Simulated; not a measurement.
# SiC (P6_3mc): C_Si (site 1), q = −1

Wanted: the geometry of C_Si (site 1) at charge −1 in SiC (P6_3mc), and the states that it brings. We take a cell of 108 host atoms with 1 Si taken out and 1 C put in.

Program: an electronic-structure code. Level of theory: plane-wave PAW DFT, r2SCAN; relaxation and single points of a defect supercell at fixed charge in a uniform background. Results are calculated unless marked as measured.

## 1. Starting point

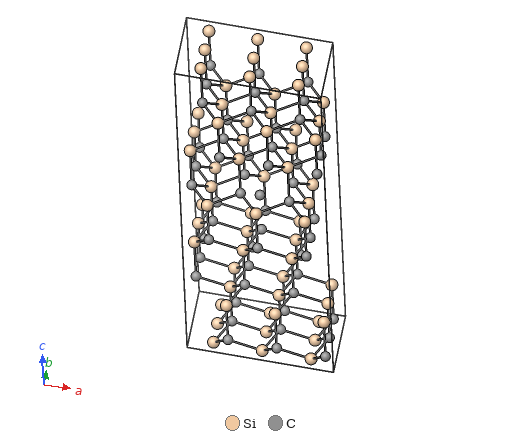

The starting structure, seen slightly off an axis (silicon light orange, carbon grey). Some periodic images of atoms are drawn too.

The cell holds 108 atoms: 53 Si and 55 C. Its edges and angles: a = 9.236 Å, b = 9.236 Å, c = 15.108 Å, α = 90.0°, β = 90.0°, γ = 120.0°. It derives from SiC (space group P6_3mc). Nearest the centre at fractional (0.667, 0.667, 0.500): C101 at 0.00 Å, C71 at 1.89 Å, C107 at 1.89 Å, C59 at 1.89 Å, C104 at 1.89 Å, Si77 at 3.08 Å, Si53 at 3.08 Å, Si5 at 3.08 Å. The cell carries charge −1.

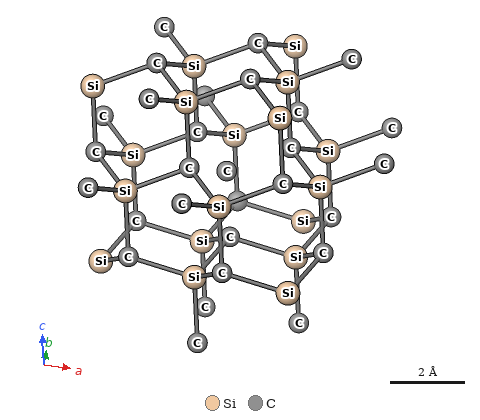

The atoms within 5 Å of the centre.

The host's dielectric constants go in as inputs: (7.09, 7.09, 7.35) for the electrons alone, (10.43, 10.43, 10.95) with the ions, computed on the host (DFPT, PBEsol, on the r2SCAN cell), and a cell off the functional's own equilibrium shifts the ionic part.

The cell's shortest repeat is 9.2 Å.

The total moment is held at 1 μB.

## 2. Geometry, r2SCAN

Random displacements of about 0.05 Å break the site symmetry at the start, so that the relaxation can reach a distorted minimum if there is one. Forces are taken at one point at (¼, ¼, ¼). The cell holds 1 electron more than the neutral one, with a uniform background that keeps it neutral on the whole. The electron count is odd, so at least one spin is unpaired; this run locks the moment at 1 μB.

The input, qm1_M1.relax/input.yaml:

```yaml
crystal:
  lattice:
    - [3.07866498, 0.0, 0.0]
    - [-1.53933249, 2.66620208, 0.0]
    - [0.0, 0.0, 15.1078644]
  atoms:
    - { symbol: Si, position: [0.33333333, 0.66666667, 0.8329854] }
    - { symbol: Si, position: [0.66666667, 0.33333333, 0.3329854] }
    - { symbol: Si, position: [0.66666667, 0.33333333, 0.66650102] }
    - { symbol: Si, position: [0.33333333, 0.66666667, 0.16650102] }
    - { symbol: Si, position: [0.0, 0.0, 0.49972248] }
    - { symbol: Si, position: [0.0, 0.0, 0.99972248] }
    - { symbol: C, position: [0.0, 0.0, 0.87436694] }
    - { symbol: C, position: [0.0, 0.0, 0.37436694] }
    - { symbol: C, position: [0.33333333, 0.66666667, 0.70799668] }
    - { symbol: C, position: [0.66666667, 0.33333333, 0.20799668] }
    - { symbol: C, position: [0.66666667, 0.33333333, 0.54152848] }
    - { symbol: C, position: [0.33333333, 0.66666667, 0.04152848] }
  supercell: [3, 3, 1]
  defects: [{ substitution: { at: 100, symbol: C } }]
total_charge: -1
basis:
  ecutwfc: 500
  xc_grid: 2
hamiltonian:
  xc: r2scan
  pseudopotentials: { kind: paw, paw: { folder: soft_1 } }
kpoints:
  mp_grid: { grid: [1, 1, 1], shift: [0.25, 0.25, 0.25] }
magnetization:
  spin_polarized: true
  initial_magnetization: 1
  spin_locking: { lock_magnetization: hard }
scf:
  occupations: { method: fixed }
  max_iter: 60
output:
  forces: true
  charged_corrections:
    epsilon: [7.09, 7.09, 7.35]
    static_epsilon: [10.43, 10.43, 10.95]
relax:
  f_tol: 0.02
  max_steps: 80
  random_displacement: { amplitude: 0.05, seed: 2835 }
checkpoint:
  write: "../qm1_M1.relax.run"
  compress: false
  write_wavefunctions: true
  write_every: 100000
```

Command:

```bash
$ dft run input.yaml --threads 4 --pin off --max-ram 15073MiB --backend cpu --events-out ev --progress --plain --runs-dir out
```

Numbers of over 12 decimals in the logs are rounded to 6 here.

The program printed:

```text
[... repeated set-up lines and file paths are left out, and long positions are rounded to six places ...]
Warning: This run holds its total moment fixed (magnetization.spin_locking.lock_magnetization: hard) and mixes its density by anderson or broyden (scf.mixing.algorithm, typed or taken by auto). [...]
Engine: dft, aarch64-unknown-linux-gnu
Pseudopotentials: kind: paw
Pseudopotential: Si, paw, valence charge 4, recommended cutoff 500 eV (meta_gga), soft_1/Si.paw
Pseudopotential: C, paw, valence charge 4, recommended cutoff 500 eV (meta_gga), soft_1/C.paw
Functional definition: r2SCAN
  parameter k0 = 0.174
  parameter k1 = 0.065
  parameter a1 = 4.9479
  exchange = r2scan_x(k0 = k0, k1 = k1, a1 = a1)
  correlation = r2scan_c
Crystal: 108 atoms, lattice volume = 1116.095 Å³
Basis set: ecut = 500 eV, 28399 PW (Γ), exchange–correlation on 144×144×240 points (8 copies of the dense FFT grid, shifted against one another)
Bands: 325, of which v1, the nominal top of the filled ones, is band 217 counted from 1 (216 counted from 0)
Symmetry: 1 space group operations
k-points: 1
Non-local potential: Si, projectors of the file, l = 0: 2, l = 1: 2, l = 2: 1
Non-local potential: C, projectors of the file, l = 0: 2, l = 1: 2, l = 2: 1
PAW form: soft (Blöchl's): semilocal exchange-correlation on the pseudo side does not see the compensation charge
PAW frozen core: Si, regenerated for the run's functional (the file was generated under x = pbe(κ = 0.804, μ = 0.219515), c = pbe(β = 0.066725))
PAW frozen core: C, regenerated for the run's functional (the file was generated under x = pbe(κ = 0.804, μ = 0.219515), c = pbe(β = 0.066725))
PAW one-centre angular grid: Si, 302 points (default); XC on 160 Gauss nodes
PAW one-centre angular grid: C, 302 points (default); XC on 219 of its mesh's 2255 points in the sphere
Initial density: superposition of atomic densities (chi_scale 0.1, normalization cell)
Starting moments: Σ|m| = 1 μB on 108 of 108 sites
Initial wavefunctions: pseudopotential atomic-orbital guess
Functional: x = r2scan, c = r2scan; τ floored in thin density (d = 2e-4 eV/Å³)
SCF iter   1: F=—  HF=-47797.750786 eV  |F-HF|=—  |Δ(HF+E_count)|=         —  Δρ=7.12e-2 (↑7.06e-2 ↓7.12e-2)  dr2=2.77e2  dr2_τ=7.31e0  dr2_m=4.07e-3  M=1.000 μB ∫|m|=1.001 μB  β_m=1.20  ethr=3.10e-3  ⟨swp⟩=5.0  Hψ=2226  notcnv=0  defer=208
preconditioner: auto → Resta (q_TF=auto, 2.330 Å⁻¹)  ε∞=3.9  [insulator: Δε(μ)=0.137 eV  Ē_g=13.691 eV  n_scr=244 (ndim 8)  ℏωp=23.1 eV  f_vac=0.000  ε∞_Penn≈3.9]
spin=Collinear: Resta preconditioning applied to the charge; magnetization (m = ρ↑ − ρ↓) channel mixes plain (no charge-response kernel on spin).
SCF iter   2: F=—  HF=-47743.573528 eV  |F-HF|=—  |Δ(HF+E_count)|=    5.42e1  Δρ=4.12e-2 (↑4.12e-2 ↓4.12e-2)  dr2=8.97e1  dr2_τ=3.82e-1  dr2_m=2.08e-4  M=1.000 μB ∫|m|=1.096 μB  β_m=1.20  ethr=3.10e-3  ⟨swp⟩=3.0  Hψ=1114  notcnv=0  defer=211  κ⁻¹=1.0e0(r=1)
SCF iter   3: F=—  HF=-47727.151321 eV  |F-HF|=—  |Δ(HF+E_count)|=    1.64e1  Δρ=1.59e-2 (↑1.59e-2 ↓1.59e-2)  dr2=7.97e0  dr2_τ=3.51e-2  dr2_m=1.69e-4  M=1.000 μB ∫|m|=1.162 μB  β_m=1.20  ethr=3.10e-3  ⟨swp⟩=3.0  Hψ=1110  notcnv=0  defer=211  κ⁻¹=6.2e-2(r=2)
SCF iter   4: F=—  HF=-47727.835874 eV  |F-HF|=—  |Δ(HF+E_count)|=   6.85e-1  Δρ=1.03e-2 (↑1.03e-2 ↓1.03e-2)  dr2=2.70e0  dr2_τ=1.49e-2  dr2_m=1.29e-4  M=1.000 μB ∫|m|=1.155 μB  β_m=1.20  ethr=1.84e-3  ⟨swp⟩=2.5  Hψ=847  notcnv=0  defer=213  κ⁻¹=4.8e-3(r=3)
SCF iter   5: F=—  HF=-47728.272370 eV  |F-HF|=—  |Δ(HF+E_count)|=   4.36e-1  Δρ=2.18e-3 (↑2.18e-3 ↓2.17e-3)  dr2=1.93e-1  dr2_τ=1.49e-3  dr2_m=9.31e-5  M=1.000 μB ∫|m|=1.149 μB  β_m=1.20  ethr=6.24e-4  ⟨swp⟩=2.5  Hψ=611  notcnv=0  defer=213  κ⁻¹=3.2e-4(r=4)
SCF iter   6: F=—  HF=-47728.297052 eV  |F-HF|=—  |Δ(HF+E_count)|=   2.47e-2  Δρ=6.87e-4 (↑6.87e-4 ↓6.86e-4)  dr2=3.72e-2  dr2_τ=1.54e-4  dr2_m=4.46e-4  M=1.000 μB ∫|m|=1.149 μB  β_m=1.20  ethr=4.45e-5  ⟨swp⟩=2.5  Hψ=774  notcnv=0  defer=213  κ⁻¹=6.3e-5(r=5)
SCF iter   7: F=—  HF=-47728.297425 eV  |F-HF|=—  |Δ(HF+E_count)|=   3.74e-4  Δρ=5.92e-4 (↑5.86e-4 ↓5.92e-4)  dr2=1.89e-2  dr2_τ=6.14e-5  dr2_m=1.03e-4  M=1.000 μB ∫|m|=1.145 μB  β_m=1.20  ethr=8.59e-6  ⟨swp⟩=2.0  Hψ=448  notcnv=0  defer=213  κ⁻¹=6.0e-6(r=6)
SCF iter   8: F=—  HF=-47728.299686 eV  |F-HF|=—  |Δ(HF+E_count)|=   2.26e-3  Δρ=2.70e-4 (↑2.70e-4 ↓2.42e-4)  dr2=9.19e-3  dr2_τ=1.25e-5  dr2_m=7.16e-5  M=1.000 μB ∫|m|=1.146 μB  β_m=1.20  ethr=4.36e-6  ⟨swp⟩=3.5  Hψ=896  notcnv=0  defer=213  κ⁻¹=5.9e-7(r=7)
SCF iter   9: F=—  HF=-47728.298893 eV  |F-HF|=—  |Δ(HF+E_count)|=   7.94e-4  Δρ=2.00e-4 (↑2.00e-4 ↓1.92e-4)  dr2=1.69e-3  dr2_τ=9.98e-6  dr2_m=1.04e-5  M=1.000 μB ∫|m|=1.144 μB  β_m=1.20  ethr=2.12e-6  ⟨swp⟩=1.0  Hψ=650  notcnv=0  defer=213  κ⁻¹=5.8e-7(r=8)
SCF iter  10: F=—  HF=-47728.299274 eV  |F-HF|=—  |Δ(HF+E_count)|=   3.81e-4  Δρ=3.95e-5 (↑3.95e-5 ↓3.77e-5)  dr2=1.95e-4  dr2_τ=3.62e-7  dr2_m=2.50e-6  M=1.000 μB ∫|m|=1.143 μB  β_m=1.20  ethr=3.91e-7  ⟨swp⟩=2.0  Hψ=771  notcnv=0  defer=213  κ⁻¹=3.6e-7(r=8)
SCF iter  11: F=—  HF=-47728.299276 eV  |F-HF|=—  |Δ(HF+E_count)|=   1.69e-6  Δρ=2.00e-5 (↑1.94e-5 ↓2.00e-5)  dr2=1.58e-5  dr2_τ=7.10e-8  dr2_m=4.76e-8  M=1.000 μB ∫|m|=1.144 μB  β_m=1.20  ethr=4.51e-8  ⟨swp⟩=2.0  Hψ=602  notcnv=0  defer=213  κ⁻¹=2.7e-6(r=8)
SCF iter  12: F=-47728.299272 eV  HF=-47728.299272 eV  |F-HF|=6.55e-7  |Δ(HF+E_count)|=   3.25e-6  Δρ=9.09e-6 (↑9.09e-6 ↓8.48e-6)  dr2=2.28e-6  dr2_τ=1.70e-8  dr2_m=3.45e-8  M=1.000 μB ∫|m|=1.144 μB  ethr=2.31e-9  ⟨swp⟩=4.0  Hψ=1692  notcnv=0
SCF 1 converged in 12 iterations: F = -47728.299272 eV  dr2 = 2.28e-6
  greatest PAW one-centre occupation: 0.670 electrons in one spin orbital (limit 2), on the C atom at site 35 (counted from 0), in its partial waves of l = 0
relax step   1: F+E_penalty+E_count = -47728.29927169 eV  Δ(F+E_penalty+E_count) = +0.000e0 eV  max|allowed force component| = 2.773e0 eV/Å  Δτ_max = 0.0000 Å  (12 SCF iters, dr2 threshold 1.00e-5 eV, accepted)
[... the SCF cycles and remarks between the steps are left out from here to the last step ...]
relax step   2: F+E_penalty+E_count = -47731.55614846 eV  Δ(F+E_penalty+E_count) = -3.257e0 eV  max|allowed force component| = 1.886e0 eV/Å  Δτ_max = 0.1356 Å  (9 SCF iters, dr2 threshold 1.00e-4 eV, accepted)
relax step   3: F+E_penalty+E_count = -47732.72063475 eV  Δ(F+E_penalty+E_count) = -1.164e0 eV  max|allowed force component| = 2.169e-1 eV/Å  Δτ_max = 0.1313 Å  (9 SCF iters, dr2 threshold 1.00e-4 eV, accepted)
relax step   4: F+E_penalty+E_count = -47732.72725278 eV  Δ(F+E_penalty+E_count) = -6.618e-3 eV  max|allowed force component| = 1.041e-1 eV/Å  Δτ_max = 0.0135 Å  (8 SCF iters, dr2 threshold 2.94e-6 eV, accepted)
relax step   5: F+E_penalty+E_count = -47732.72958359 eV  Δ(F+E_penalty+E_count) = -2.331e-3 eV  max|allowed force component| = 1.467e-2 eV/Å  Δτ_max = 0.0037 Å  (6 SCF iters, dr2 threshold 6.78e-7 eV, accepted)
iter 1 solved again at ethr=1.28e-10 eV; its pass at ethr=3.10e-3 eV (dr2=5.56e-7 eV) is discarded
SCF iter   1: F=—  HF=-47732.729584 eV  |F-HF|=—  |Δ(HF+E_count)|=         —  Δρ=3.66e-6 (↑3.63e-6 ↓3.66e-6)  dr2=5.56e-7  dr2_τ=2.07e-9  dr2_m=2.82e-9  M=1.000 μB ∫|m|=1.142 μB  β_m=1.20  ethr=1.28e-10  ⟨swp⟩=1.0  Hψ=1464  notcnv=0  defer=211
SCF iter   2: F=—  HF=-47732.729584 eV  |F-HF|=—  |Δ(HF+E_count)|=   5.48e-8  Δρ=2.66e-6 (↑2.66e-6 ↓2.66e-6)  dr2=2.54e-7  dr2_τ=1.15e-9  dr2_m=1.60e-10  M=1.000 μB ∫|m|=1.142 μB  β_m=1.20  ethr=1.28e-10  ⟨swp⟩=1.5  Hψ=443  notcnv=0  defer=211  κ⁻¹=1.0e0(r=1)
SCF iter   3: F=—  HF=-47732.729584 eV  |F-HF|=—  |Δ(HF+E_count)|=   9.12e-8  Δρ=1.17e-6 (↑1.17e-6 ↓1.13e-6)  dr2=6.38e-8  dr2_τ=3.20e-10  dr2_m=4.83e-10  M=1.000 μB ∫|m|=1.142 μB  β_m=1.20  ethr=2.31e-11  ⟨swp⟩=2.0  Hψ=1728  notcnv=0  κ⁻¹=3.3e-2(r=2)
SCF iter   4: F=-47732.729584 eV  HF=-47732.729584 eV  |F-HF|=1.02e-8  |Δ(HF+E_count)|=   1.09e-8  Δρ=8.74e-7 (↑8.74e-7 ↓8.71e-7)  dr2=3.14e-8  dr2_τ=1.28e-10  dr2_m=2.97e-11  M=1.000 μB ∫|m|=1.142 μB  ethr=1.47e-11  ⟨swp⟩=3.0  Hψ=1127  notcnv=0
SCF 6 converged in 4 iterations: F = -47732.729584 eV  dr2 = 3.14e-8
relax step   6: F+E_penalty+E_count = -47732.72958378 eV  Δ(F+E_penalty+E_count) = -1.828e-7 eV  max|allowed force component| = 1.468e-2 eV/Å  Δτ_max = 0.0000 Å  (4 SCF iters, accepted)
NSCF: frozen V_eff on 1 k-points
the band table was solved once a step of the walk had ended and its energy, with any forces and stress, was formed, with the checks that follow a solve (3486 applications of the Hamiltonian). They found nothing against the state; [...]
iter 1 solved again at ethr=7.28e-12 eV; its pass at ethr=3.10e-3 eV (dr2=3.15e-8 eV) is discarded
SCF iter   1: F=—  HF=-47732.729584 eV  |F-HF|=—  |Δ(HF+E_count)|=         —  Δρ=8.75e-7 (↑8.75e-7 ↓8.72e-7)  dr2=3.14e-8  dr2_τ=1.28e-10  dr2_m=2.93e-11  M=1.000 μB ∫|m|=1.142 μB  β_m=1.20  ethr=7.28e-12  ⟨swp⟩=1.0  Hψ=1806  notcnv=0
SCF iter   2: F=-47732.729584 eV  HF=-47732.729584 eV  |F-HF|=9.92e-9  |Δ(HF+E_count)|=   6.80e-9  Δρ=6.78e-7 (↑6.77e-7 ↓6.78e-7)  dr2=1.58e-8  dr2_τ=7.61e-11  dr2_m=8.89e-12  M=1.000 μB ∫|m|=1.142 μB  ethr=7.24e-12  ⟨swp⟩=2.0  Hψ=1091  notcnv=0
SCF 7 converged in 2 iterations: F = -47732.729584 eV  dr2 = 1.58e-8
NSCF: frozen V_eff on 1 k-points
the band table was solved once a step of the walk had ended and its energy, with any forces and stress, was formed, with the checks that follow a solve (2098 applications of the Hamiltonian). They found nothing against the state; [...]
SCF converged after 2 iterations
Stability not checked: this state was not tested for a lower state beside it, because the mixer in use, unlike msr1, does not test its closes by its own steps (another_mixer; see scf.mixing.algorithm and scf.lower_state_search)
Magnetization: 1.0000 μB (217.0000 up, 216.0000 down)
Absolute magnetization: 1.1463 μB (∫|ρ↑−ρ↓|, with the PAW one-centre terms)
Spin contamination: 0.0007 ħ² per cell (⟨S²⟩ above its minimum at these occupations)
Per-site moments (μB) at R_I (Å): [(0.00118632, 0.775816), (0.00139815, 0.775558), (0.00202279, 0.775979), [... 105 left out ...]
Free energy (F): -47732.729584 eV
Harris-Foulkes:  -47732.729584 eV  (|F-HF|=9.92e-9)
Internal energy: -47732.729584 eV  (E = F + TS)
E sigma→0 (E₀):  -47732.729584 eV
Fermi energy:    12.082053 (↑ 12.082053, ↓ 9.062454) eV
--- Per-component energies (eV) ---
  E_band       = 1338.026516
  E_kinetic    = 7240.002113
  E_local      = -5225.293346  (includes V_loc(G=0)·N_el)
  E_nonlocal   = 2380.055573
  E_hartree    = 1764.412042
  E_xc         = -5471.173734
  E_vxc        = -6375.134858  (∫ρ·V_xc dr)
  E_paw        = -33055.322723  (= ΣΔE_a)
  E_vpaw       = -508.251892  (= ΣTr[D̂ρ^β])
  E_aug_tail   = 0.000792  (compensation charges beyond the density's cutoff)
  E_vtau       = 297.824178  (kinetic-family band-sum trace: ∫τ·v_τ [+ j·A + Jᵃ·Aᵃ] dr)
  E_ewald      = -15359.996783
  E_core_change = -5.413518  (= ΣΔE_core)
  E_smearing   = -0.000000  (= −TS)
  E_closure    = 0.000000  (closes the sum)
  E_deformation_potential = -17.965725  (in the stress; not in F)
  Σ components = -47732.729584   (vs F -47732.729584, Δ=0.00e0)
--- Forces (eV/Å), atoms counted from 1 ---
  atom   1  Si    -0.00144174     0.00055401    -0.00601504
  atom   2  Si    -0.00371169    -0.00041314    -0.00055286
  [... 2 atoms left out ...]
  atom   5  Si     0.00322945     0.00141076     0.00381866
  [... 47 atoms left out ...]
  atom  53  Si     0.00325632    -0.00019165     0.00392695
  [... 5 atoms left out ...]
  atom  59  C     -0.00253299     0.00515113    -0.00344211
  [... 5 atoms left out ...]
  atom  65  Si     0.00333835     0.00560881     0.00321721
  [... 5 atoms left out ...]
  atom  71  C     -0.00386060     0.00405191     0.00773960
  [... 5 atoms left out ...]
  atom  77  Si    -0.00426421    -0.00427914     0.00008084
  [... 11 atoms left out ...]
  atom  89  Si    -0.00138468    -0.00335501     0.00494920
  [... 11 atoms left out ...]
  atom 101  C      0.00671743     0.00208746     0.00000142
  [... 2 atoms left out ...]
  atom 104  C     -0.00045746    -0.00182096     0.00642652
  [... 2 atoms left out ...]
  atom 107  C     -0.01465839    -0.00432112     0.00054838
  [... 1 atom left out ...]
  max |Σ_I F_I| component: 4.81e-2 eV/Å
--- Charged-cell corrections in eV (Makov–Payne, q = -1.000 e, ε = [10.430, 10.430, 10.950]) ---
  F (periodic)     = -47732.729584  (uncorrected; the corrections below are reported, never added to it)
  E_corr1          = +0.166523  (monopole, q²α_M/2ε̄L, of the cell on which ε is isotropic)
  F Makov-Payne    = -47732.563061  (F + E_corr1; no measured alignment; for a localised charge, not one spread in a band: unchecked)
  no potential alignment in this run, which stands beside a crystal: run the host's input off dft write-host-input, and read the two finished runs by dft place-levels (neither reads a slab, a wire or a sheet, whose cell leaves a vacuum)
--- Band table (eV) ---
  k-point 0 ↑: bands = ["-6.6886", "-6.3555", "-6.1349", "-6.0111", [... 317 left out ...] "17.9752", "17.9996", "18.0422", "18.0759"]
  k-point 0 ↓: bands = ["-6.6755", "-6.3401", "-6.1199", "-5.9955", [... 317 left out ...] "17.9940", "18.0187", "18.0588", "18.0959"]
--- Relaxed structure (6 steps of the walk, 6 accepted, 0 SCFs on fresh bases) ---
  F+E_penalty+E_count = -47732.72958378 eV   max|allowed force component| = 1.468e-2 eV/Å
  atoms:
    - { symbol: Si, position: [0.112582, 0.221492, 0.832833] }
    - { symbol: Si, position: [0.221392, 0.111680, 0.333205] }
    [... 2 atoms left out ...]
    - { symbol: Si, position: [-0.005125, -0.002481, 0.499154] }
    [... 47 atoms left out ...]
    - { symbol: Si, position: [0.335772, 0.338411, 0.499180] }
    [... 5 atoms left out ...]
    - { symbol: C, position: [0.567378, 0.467700, 0.537094] }
    [... 5 atoms left out ...]
    - { symbol: Si, position: [0.335726, 0.665294, 0.498964] }
    [... 5 atoms left out ...]
    - { symbol: C, position: [0.566859, 0.766676, 0.537371] }
    [... 5 atoms left out ...]
    - { symbol: Si, position: [0.668228, -0.002213, 0.498961] }
    [... 11 atoms left out ...]
    - { symbol: Si, position: [0.668684, 0.338642, 0.499085] }
    [... 11 atoms left out ...]
    - { symbol: C, position: [0.666242, 0.667089, 0.499611] }
    [... 2 atoms left out ...]
    - { symbol: C, position: [0.665555, 0.667550, 0.387761] }
    [... 2 atoms left out ...]
    - { symbol: C, position: [0.865658, 0.766038, 0.537111] }
    [... 1 atom left out ...]
```

The job ended after 7.2 min (4 threads of Arm Neoverse V2, shared host; peak memory 5.2 GiB; 28 min of CPU time).

Step by step:

| step | energy less that of the first step (eV) | largest force component (eV/Å) |
| --- | --- | --- |
| 1 | 0.0000 | 2.7731 |
| 2 | -3.2569 | 1.8858 |
| 3 | -4.4214 | 0.2169 |
| 4 | -4.4280 | 0.1041 |
| 5 | -4.4303 | 0.0147 |
| 6 | -4.4303 | 0.0147 |

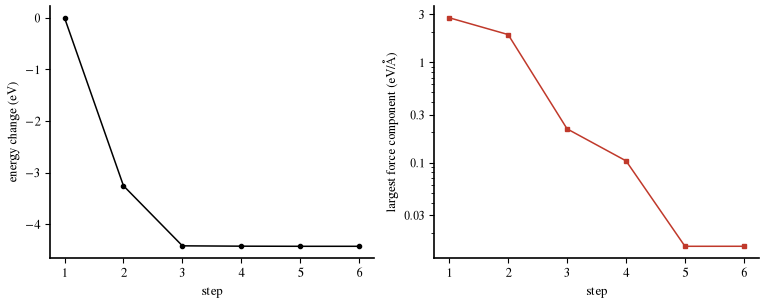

Energy and largest force along the relaxation.

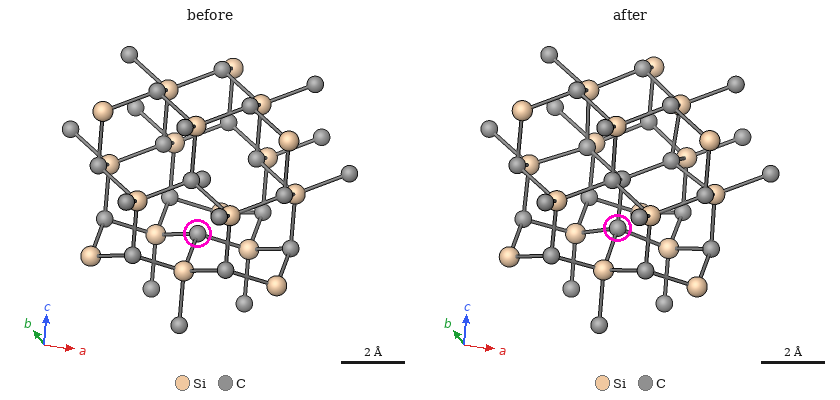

Before and after: the atoms that start within 5 Å of the centre. C104, which moves most, is ringed if it is among them.

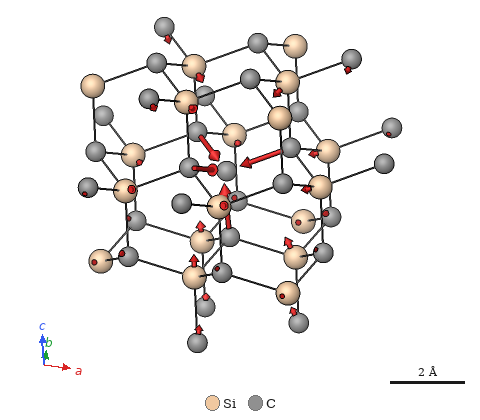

Displacements in the relaxation from the typed sites near the centre, exaggerated, the mean shift taken out; the longest in the cell stands for 0.20 Å.

The atoms that moved most (Å, from the sites as typed, ahead of the random displacement, the mean shift of all atoms taken out):

| atom | dx | dy | dz | length |
| --- | --- | --- | --- | --- |
| C104 | -0.018 | 0.007 | 0.202 | 0.203 |
| C107 | -0.164 | -0.094 | -0.067 | 0.201 |
| C59 | -0.002 | 0.186 | -0.067 | 0.198 |
| C71 | 0.152 | -0.089 | -0.063 | 0.186 |
| Si98 | -0.026 | -0.005 | 0.052 | 0.058 |
| Si50 | -0.012 | 0.020 | 0.053 | 0.057 |
| Si51 | 0.001 | 0.039 | -0.038 | 0.054 |
| Si99 | -0.033 | -0.018 | -0.038 | 0.053 |

The largest force component ends at 0.0147 eV/Å, within the tolerance of 0.02 eV/Å. The energy fell by 4.43 eV, counted from the randomly displaced start.

Neighbours of C101 at the end:

```csv
atom,distance (Å)
C104,1.690
C71,1.691
C59,1.692
C107,1.693
Si98,3.029
Si50,3.029
Si63,3.030
Si51,3.033
Si62,3.034
Si99,3.036
Si5,3.044
Si53,3.044
Si65,3.044
Si89,3.045
Si29,3.045
Si77,3.045
```

Among the atoms that came to bonding distance: C59–C101 1.69 Å (from 1.89); C71–C101 1.69 Å (from 1.89); C104–C101 1.69 Å (from 1.89).

(Part 1 of 2 ends here.)

[Logs are printed without paths, hosts, clocks, repeated set-up lines and the standing remarks that a program may print on its own settings, such as how far it seeks lower states.]

[Hosts, paths, dates, database ids (printed as entryN), source tags and the programs' standing remarks are cut or masked in the printed files.]

[A defect's name tells the site on which it was built; relaxed atoms can leave that site.]

[For some hosts the program warned that the k-mesh of the response run may be too coarse for force constants and the static dielectric constant; such warnings are not shown here.]
